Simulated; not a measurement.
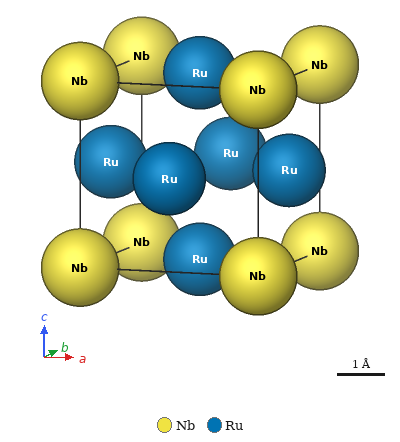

**Figure 1.** The structure (spheres-only view of the cell of the calculation, seen slightly off an axis).

**Run report: NbRu3, single-point calculation**

System: NbRu3 (Pm-3m, 4 atoms in the cell).
Method: DFT PBE, scalar-relativistic, plane waves, PAW, no spin polarisation.

The structure derives from an entry of the Crystallography Open Database.

**Input**
```yaml
crystal:
  lattice:
    - [4.029375423, 0.0, 0.0]
    - [0.0, 4.029375423, 0.0]
    - [0.0, 0.0, 4.029375423]
  atoms:
    - { symbol: Nb, position: [0.0, 0.0, 0.0] }
    - { symbol: Ru, position: [0.0, 0.5, 0.5] }
    - { symbol: Ru, position: [0.5, 0.0, 0.5] }
    - { symbol: Ru, position: [0.5, 0.5, 0.0] }
basis:
  ecutwfc: 500
  fft_grid_basis: typed
kpoints:
  mp_grid: { grid: [10, 10, 10] }
hamiltonian:
  xc: pbe
  pseudopotentials: { kind: paw }
scf:
  occupations: { method: gaussian, width: 0.05 }
output:
  forces: true
  stress: true
  eigenvalues: true
  bader: true
  write_density: true
  volumetric_format: npy
  elf: true
```

Machine: 1 thread of Arm Neoverse N1, 98 GiB of memory available, shared host.

Run as:
```bash
dft run input.yaml --threads 1 --pin off --max-ram 2560MiB --backend cpu --events-out ev --progress --plain --runs-dir out
```

**Log**
```
Engine: dft, aarch64-unknown-linux-gnu
Pseudopotentials: kind: paw
Pseudopotential: Nb, paw, valence charge 13, recommended cutoff 420 eV (normal), Nb.paw
Pseudopotential: Ru, paw, valence charge 16, recommended cutoff 420 eV (normal), Ru.paw
Functional definition: PBE
  parameter kappa = 0.804
  parameter beta = 0.06672455060314922
  exchange = pbe_x(kappa = kappa, mu = beta*pi^2/3)
  correlation = pbe_c(beta = beta)
Crystal: 4 atoms, lattice volume = 65.420 Å³
Basis set: ecut = 500 eV, 1647 PW (Γ), exchange–correlation on 60×60×60 points (8 copies of the dense FFT grid, shifted against one another)
Bands: 37, of which v1, the nominal top of the filled ones, is band 31 counted from 1 (30 counted from 0)
Symmetry: 48 space group operations
Space group: Pm-3m (ITA 221), of the structure as read, at distance tolerance 4.0e-5 Å
k-points: 56 of 1000
Non-local potential: Nb, projectors of the file, l = 0: 3, l = 1: 2, l = 2: 2, l = 3: 1
Non-local potential: Ru, projectors of the file, l = 0: 3, l = 1: 2, l = 2: 2, l = 3: 1
PAW form: soft (Blöchl's): semilocal exchange-correlation on the pseudo side does not see the compensation charge
PAW one-centre angular grid: Nb, 590 points (default); XC on 64 Gauss nodes
PAW one-centre angular grid: Ru, 590 points (default); XC on 64 Gauss nodes
Initial density: superposition of atomic densities (neutral atoms: chi_scale 0, normalization atom), corrected by the library's trained network
Initial wavefunctions: pseudopotential atomic-orbital guess
Functional: x = pbe(κ = 0.804, μ = 0.2195149727645171), c = pbe(β = 0.06672455060314922)
SCF iter   1: F=—  HF=-22188.411792 eV  |F-HF|=—  |Δ(HF+E_count)|=         —  Δρ=7.53e-3  dr2=3.60e-2  ethr=1.77e-3  ⟨swp⟩=4.7  Hψ=6518  notcnv=0
preconditioner: auto → Kerker (q_TF=auto, 2.697 Å⁻¹)  [metal: Δε(μ)=0.017 eV  Ē_g=3.951 eV  σ=0.050 eV  W_gap=0.18  n_scr=18 (ndim 8)  ℏωp=24.7 eV  f_vac=0.000  D(μ)=5.44/eV (n_scr^D=80)]
SCF iter   2: F=—  HF=-22188.410629 eV  |F-HF|=—  |Δ(HF+E_count)|=   1.16e-3  Δρ=3.65e-3  dr2=1.02e-2  ethr=5.91e-5  ⟨swp⟩=2.1  Hψ=3222  notcnv=0  defer=1
SCF iter   3: F=—  HF=-22188.409168 eV  |F-HF|=—  |Δ(HF+E_count)|=   1.46e-3  Δρ=6.25e-4  dr2=2.38e-4  ethr=1.67e-5  ⟨swp⟩=2.1  Hψ=2794  notcnv=0  defer=1
SCF iter   4: F=—  HF=-22188.409114 eV  |F-HF|=—  |Δ(HF+E_count)|=   5.41e-5  Δρ=1.15e-4  dr2=1.23e-5  ethr=3.90e-7  ⟨swp⟩=2.0  Hψ=3526  notcnv=0  defer=1
SCF iter   5: F=—  HF=-22188.409141 eV  |F-HF|=—  |Δ(HF+E_count)|=   2.74e-5  Δρ=4.33e-5  dr2=1.67e-6  ethr=2.02e-8  ⟨swp⟩=2.0  Hψ=2907  notcnv=0  defer=1
SCF iter   6: F=—  HF=-22188.409141 eV  |F-HF|=—  |Δ(HF+E_count)|=   1.90e-7  Δρ=1.40e-5  dr2=1.25e-7  ethr=2.74e-9  ⟨swp⟩=2.0  Hψ=2644  notcnv=0  defer=1
SCF iter   7: F=-22188.409141 eV  HF=-22188.409141 eV  |F-HF|=6.34e-9  |Δ(HF+E_count)|=   5.83e-9  Δρ=3.65e-6  dr2=1.07e-8  ethr=1.64e-10  ⟨swp⟩=6.5  Hψ=6598  notcnv=0
SCF 1 converged in 7 iterations: F = -22188.409141 eV  dr2 = 1.07e-8
  greatest PAW one-centre occupation: 0.998 electrons in one spin orbital (limit 2), on the Nb atom at site 0 (counted from 0), in its partial waves of l = 0
```

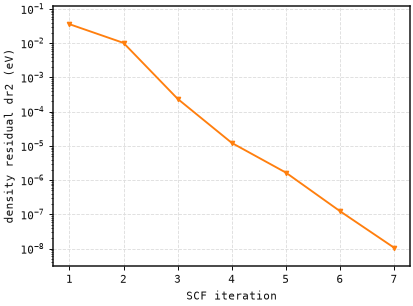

**Figure 2.** Convergence of the self-consistent field: density residual dr2 against the SCF iteration. The residual falls at every step.

```
SCF converged after 7 iterations
Free energy (F): -22188.409141 eV
Harris-Foulkes:  -22188.409141 eV  (|F-HF|=6.34e-9)
Internal energy: -22188.402054 eV  (E = F + TS)
E sigma→0 (E₀):  -22188.405597 eV
Entropy (-TS):   -0.007087 eV (-1.772 meV/atom)
Fermi energy:    18.897426 eV
--- Per-component energies (eV) ---
  E_band       = -405.253716
  E_kinetic    = 1923.630803
  E_local      = -5048.290940  (includes V_loc(G=0)·N_el)
  E_nonlocal   = 1147.731781
  E_hartree    = 1633.553758
  E_xc         = -741.926983
  E_vxc        = -923.402995  (∫ρ·V_xc dr)
  E_paw        = -13454.939587  (= ΣΔE_a)
  E_vpaw       = -772.026147  (= ΣTr[D̂ρ^β])
  E_aug_tail   = 0.000267  (compensation charges beyond the density's cutoff)
  E_ewald      = -7648.161154
  E_smearing   = -0.007087  (= −TS)
  E_closure    = 0.000000  (closes the sum)
  Σ components = -22188.409141   (vs F -22188.409141, Δ=0.00e0)
--- Forces (eV/Å), atoms counted from 1 ---
  atom   1  Nb     0.00000000     0.00000000     0.00000000
  atom   2  Ru     0.00000000    -0.00000000    -0.00000000
  atom   3  Ru    -0.00000000    -0.00000000    -0.00000000
  atom   4  Ru    -0.00000000    -0.00000000     0.00000000
  max |Σ_I F_I| component: 6.36e-29 eV/Å
--- Stress (GPa, compression-positive) ---
      -21.687759      -0.000000       0.000000
       -0.000000     -21.687759       0.000000
       -0.000000       0.000000     -21.687759
  P = ⅓ Tr σ = -21.6878 GPa (-216.878 kbar)
--- Band table (eV; the first three rows and the last of 56) ---
  k-point 0: bands = ["-53.4685", "-53.3862", "-53.3862", "-36.0938", "-23.6095", "-23.6095", "-23.6095", "-23.3378", "-23.3378", "-23.3378", "-23.2221", "-23.2221", "-23.2221", "-12.1034", "-12.1034", "-12.1034", "12.2195", "14.0685", "14.0685", "14.1978", "14.5965", "14.5965", "14.5965", "17.4005", "17.4005", "17.4005", "19.2688", "19.2688", "20.3611", "20.7825", "20.7825", "20.7825", "21.9735", "21.9735", "22.4227", "22.4227", "22.4227"]
  k-point 1: bands = ["-53.4667", "-53.3880", "-53.3862", "-36.0939", "-23.6040", "-23.6040", "-23.6003", "-23.3395", "-23.3395", "-23.3384", "-23.2318", "-23.2259", "-23.2259", "-12.1082", "-12.1045", "-12.1045", "12.3443", "14.1449", "14.1625", "14.2753", "14.6497", "14.6796", "14.6796", "17.3127", "17.4609", "17.4609", "19.1725", "19.2889", "20.2588", "20.3058", "20.3058", "20.7828", "21.6087", "21.8809", "21.9731", "21.9731", "22.2262"]
  k-point 2: bands = ["-53.4615", "-53.3931", "-53.3861", "-36.0941", "-23.5888", "-23.5888", "-23.5736", "-23.3449", "-23.3449", "-23.3399", "-23.2598", "-23.2357", "-23.2357", "-12.1207", "-12.1072", "-12.1072", "12.7067", "14.3423", "14.4311", "14.5042", "14.8065", "14.9265", "14.9265", "17.0669", "17.6338", "17.6338", "18.9032", "19.3371", "19.3799", "19.3799", "19.9558", "20.6467", "20.7837", "21.3944", "21.3944", "21.6547", "21.7950"]
  k-point 55: bands = ["-53.4132", "-53.4132", "-53.4132", "-36.0917", "-23.7588", "-23.5495", "-23.5495", "-23.5495", "-23.2657", "-23.2657", "-23.2047", "-23.2047", "-23.2047", "-12.1195", "-12.1195", "-12.1195", "14.2388", "14.2388", "14.2388", "14.4396", "16.9913", "16.9913", "16.9913", "17.3291", "17.3291", "17.3291", "17.6776", "17.6776", "19.8859", "20.2468", "20.2468", "20.2468", "20.3978", "20.3978", "20.3978", "21.8073", "21.8073"]
--- Bader charges: 4 sites ---
  site symbol  charge [e]  shift [e]
     0     Nb      1.2337     0.0001
     1     Ru     -0.4113     0.0000
     2     Ru     -0.4112     0.0000
     3     Ru     -0.4112     0.0000
  estimated error of the sums over rays = 3.6e-4 e
```

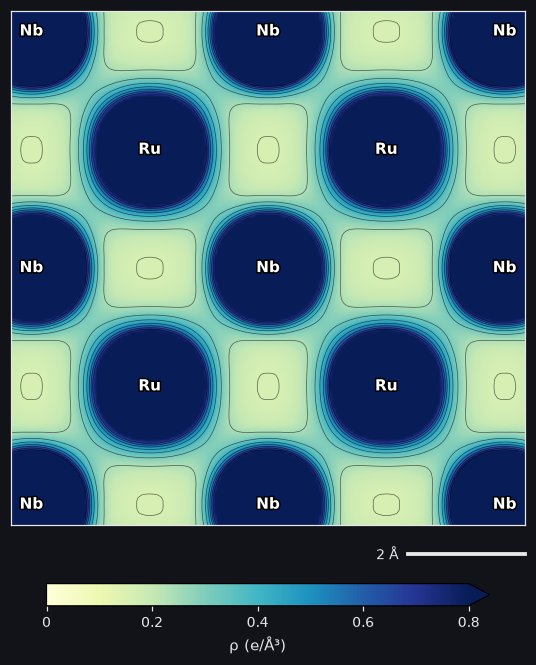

**Figure 3.** Valence pseudo-density on the (001) plane of the conventional cell. Nb–Ru (2.85 Å): ρ at the midpoint is about 0.3 e/Å³. Away from the nuclei the density in this plane falls to 0.16 e/Å³ at its lowest. Core electrons are frozen (PAW), so the fields are smoothed inside the atomic spheres.

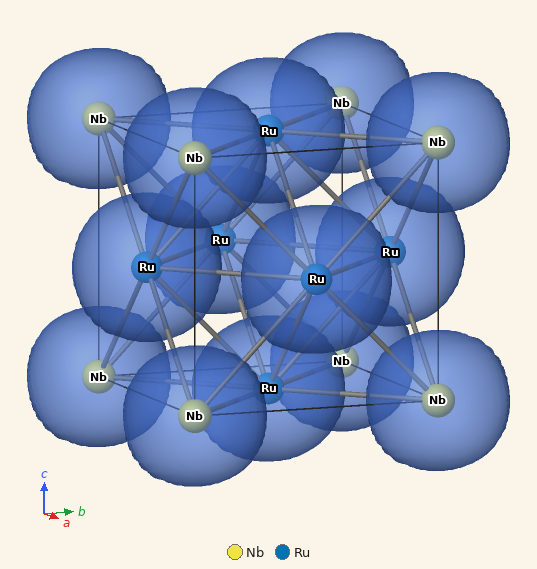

**Figure 4.** Isosurface of the valence charge density (pseudo) at 0.4 e/Å³ (blue), seen slightly off an axis. Sticks mark near contacts. The outline is the cell set on symmetry axes. At this value the density breaks into separate islands; it holds about 80 % of the electrons treated as valence (semicore included). It is pinched off along the Nb–Ru (2.85 Å) and Ru–Ru (2.85 Å) contacts. On the grid the lowest density along these lines, outside the cores, is 0.3 e/Å³ (Nb–Ru, 2.85 Å) and 0.3 e/Å³ (Ru–Ru, 2.85 Å).

**Key numbers**

- outcome: converged
- space group (tolerance 0.01 Å): Pm-3m (221)
- electrons treated: 61
- free energy: −22188.4091 eV
- Fermi energy: 18.897 eV
- gap on the k-point mesh: none (metallic)
- pressure: −21.69 GPa
- largest force (length of the vector): under 0.001 eV/Å
- wall time: 37 s
- peak memory: 0.41 GiB

**Notes**

The cell is under a tension of 22 GPa at this level, so it is not at its equilibrium volume.
